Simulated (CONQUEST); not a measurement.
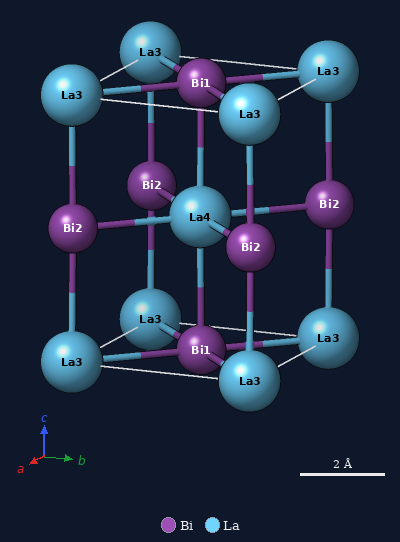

Figure 1. The structure as given in the input (ball-and-stick view of the cell of the calculation, seen slightly off an axis; atoms are numbered from 1 in the order of the input).

## LaBi: converge calculation

- system: LaBi (4 atoms in the cell)
- method: Kohn-Sham DFT of a periodic cell, PBE, PseudoDojo NC PBE, no spin polarisation (CONQUEST 1.3)

The structure derives from an entry of the Crystallography Open Database. It belongs to a series of runs on one base structure; here: smearing_width = 0.2.

Input file
```
IO.Title LaBi
IO.Coordinates coords.dat
IO.FractionalAtomicCoords T
IO.Iprint 2
IO.Iprint_init 1
General.NumberOfSpecies 2
General.PseudopotentialType hamann
AtomMove.TypeOfRun static
AtomMove.FullStress T
Grid.GridCutoff 120
DM.SolutionMethod diagon
Diag.MPMesh T
Diag.GammaCentred T
Diag.MPMeshX 3
Diag.MPMeshY 3
Diag.MPMeshZ 2
Diag.kT 0.00734986
minE.SCTolerance 1e-6
Diag.SmearingType 1
Diag.MPOrder 1
SC.MaxIters 100
IO.AtomChargeOutput T
%block ChemicalSpeciesLabel
1 208.980 Bi
2 138.910 La
%endblock
```

Run on 1 thread of Intel Xeon (Sapphire Rapids), 16 GiB of memory available, shared host.

Run as:
```bash
OMP_NUM_THREADS=1 Conquest
```

Output
```
Simulation cell dimensions:     8.7724 a0 x     8.7724 a0 x    12.4061 a0

      Atomic coordinates (a0)
         Atom         X         Y         Z  Species
            1    4.2127    4.3625    0.0197        1
            2    8.5989    8.7487    6.2227        1
            3    0.0076    0.0005    0.0537        2
            4    4.3938    4.3867    6.2567        2

         Monkhorst-Pack mesh:   3 x   3 x   2 gamma-centred
        This calculation includes non-local pseudopotentials,
         with a maximum core radius of      9.40181504

    Job title: LaBi
    Job to be run: static calculation

    Ground state search:
      Support functions represented with PAO basis
      1:1 PAO to SF mapping
      Non-spin-polarised electrons
      Solving for the K matrix using diagonalisation
      Using order  1 Methfessel-Paxton smearing

    Integration grid size:     48 x   48 x   64

    Integration grid spacing:  0.183 a0 x 0.183 a0 x 0.194 a0

    Number of species:  2
    --------------------------------------------------------
    |   #  mass (au)  Charge (e)  SF Rad (a0)  NSF  Label  |
    --------------------------------------------------------
    |   1    208.980      15.000        7.754   18  Bi     |
    |   2    138.910      11.000        9.692   19  La     |
    --------------------------------------------------------
          SCF tolerance:                 0.00000100
          SCF iterations:               100

    The functional used will be GGA PBE96

           radial cut-off to be used is taken to be max PAO cut-off radius for this species:    7.450315

           greatest ang. mom. for making density from PAOs:  2

           radial cut-off to be used is taken to be max PAO cut-off radius for this species:    9.401815

           greatest ang. mom. for making density from PAOs:  2
    Minimum blocs/proc is     2304. Maximum blocs/proc is     2304
    set_atom_dens: In set_atomic_density, electrons :      52.000000000000
 matrix_size & matrix_size_padH =           74          74

    Screened ion int: energy:    -171.147167897034 Ha

    new_SC_potl: Starting.  Tolerance:  0.10000E-05

    PulayMixSC: Starting Pulay mixing, A_up =  0.500 A_dn =  0.500
    PulayMixSC: Spin non-polarised calculation.
          Harris-Foulkes Energy            :      -234.405413382719161 Ha
          GroundState Energy (kT --> 0)    :      -234.405418480521234 Ha
          Free Energy (E-TS)               :      -234.405421029422286 Ha
          DFT Total Energy                 :      -234.396842553835029 Ha
          Total number of electrons        :        52.000000000000114
    PulayMixSC: Pulay iteration     1 residual:              0.10688E-02
          Harris-Foulkes Energy            :      -234.400387372673492 Ha
          GroundState Energy (kT --> 0)    :      -234.400377309213297 Ha
          Free Energy (E-TS)               :      -234.400372277483228 Ha
          DFT Total Energy                 :      -234.400016850267036 Ha
          Total number of electrons        :        52.000067833183529
    PulayMixSC: Pulay iteration     2 residual:              0.37197E-03
          Harris-Foulkes Energy            :      -234.400233378182890 Ha
          GroundState Energy (kT --> 0)    :      -234.400224806718342 Ha
          Free Energy (E-TS)               :      -234.400220520986096 Ha
          DFT Total Energy                 :      -234.400226436062979 Ha
          Total number of electrons        :        52.000115521557255
    PulayMixSC: Pulay iteration     3 residual:              0.97489E-04
          Harris-Foulkes Energy            :      -234.400244146353771 Ha
          GroundState Energy (kT --> 0)    :      -234.400238436457812 Ha
          Free Energy (E-TS)               :      -234.400235581509833 Ha
          DFT Total Energy                 :      -234.400242338357174 Ha
          Total number of electrons        :        52.000128334992652
    PulayMixSC: Pulay iteration     4 residual:              0.36204E-04
          Harris-Foulkes Energy            :      -234.400248406838728 Ha
          GroundState Energy (kT --> 0)    :      -234.400241711933347 Ha
          Free Energy (E-TS)               :      -234.400238364480657 Ha
          DFT Total Energy                 :      -234.400248353558823 Ha
          Total number of electrons        :        52.000133680713311
    PulayMixSC: Pulay iteration     5 residual:              0.32018E-05
          Harris-Foulkes Energy            :      -234.400248504994096 Ha
          GroundState Energy (kT --> 0)    :      -234.400241729990825 Ha
          Free Energy (E-TS)               :      -234.400238342489189 Ha
          DFT Total Energy                 :      -234.400248500819288 Ha
          Total number of electrons        :        52.000136026760948
    PulayMixSC: Pulay iteration     6 residual:              0.61457E-06
    PulayMixSC: Reached SCF tolerance of  0.61457E-06 after      6 iterations
      | Number of electrons      =        52.000136
      |* band energy as 2Tr[K.H] =       -41.229944458868843 Ha
      |  screened ion-ion energy =      -171.147167897034251 Ha
      |  Ha correction           =         0.534492846707800 Ha
      |  XC correction           =       -22.557625491303341 Ha
      | GS Energy with kT -> 0   =      -234.400241729990825 Ha
      | Free Energy as E-TS      =      -234.400238342489189 Ha
      |* Harris-Foulkes energy   =      -234.400248504994096 Ha
      |* DFT total energy        =      -234.400248500819288 Ha
      |  estimated accuracy      =        -0.000000004174808 Ha

    force: Forces on atoms (Ha/a0)
    force:  Atom   X              Y              Z
    force:     1   0.0029618560   0.0002621113   0.0011744821
    force:     2   0.0029618560   0.0002621113   0.0011744821
    force:     3  -0.0030255838  -0.0001746344  -0.0010097653
    force:     4  -0.0030255838  -0.0001746344  -0.0010097653

    force: Maximum force :        0.00302558(Ha/a0) on atom         3 in x direction
    force: Force Residual:        0.00319570 Ha/a0
    force: Total stress:         -2.62235735    -0.04485390     0.15427375 GPa
                            -0.04485390    -3.47431764     0.02980368
                             0.15427375     0.02980368    -2.60732690
    force: Average pressure:      2.90133396 GPa

    force: Finished force
    get_E_and_F: Change in energy during last step of electronic optimisation: -0.98155E-07

    BIBLIOGRAPHY: Please consider citing the following references in the conquest.bib file

    CONQUEST:         Bowler2002pt, Miyazaki2004, Nakata2020
    Basis:            Bowler2019
    DM:               Bowler:2006xr
    Pseudopotentials: Hamann2013, Bowler2019
    XC functional:    Perdew1996
```

File coords.dat
```
    8.7724035018     0.0000000000     0.0000000000
    0.0000000000     8.7724035018     0.0000000000
    0.0000000000     0.0000000000    12.4060520082
4
  0.4802240000   0.4973030000   0.0015890000 1 T T T
  0.9802240000   0.9973030000   0.5015890000 1 T T T
  0.0008685000   0.0000515000   0.0043275000 2 T T T
  0.5008685000   0.5000515000   0.5043275000 2 T T T
```

Results in brief

| quantity | value |
| --- | --- |
| outcome | converged |
| space group (tolerance 0.01 Å) | P1 (1) |
| electrons treated | 52 |
| free energy | −6378.3554 eV |
| Fermi energy of the self-consistent step | −5.545 eV |
| gap on the k-point mesh | none (metallic) |
| pressure | 2.90 GPa |
| largest force (length of the vector) | 0.164 eV/Å |
| wall time | 57 s |
| peak memory | 1.3 GiB |

Remarks

Settings chosen away from the usual ones: smearing_width = 0.2. The settings depart from the standard set-up of this series, which can bear on the numbers. Spin–orbit coupling is left out, which matters for Bi.
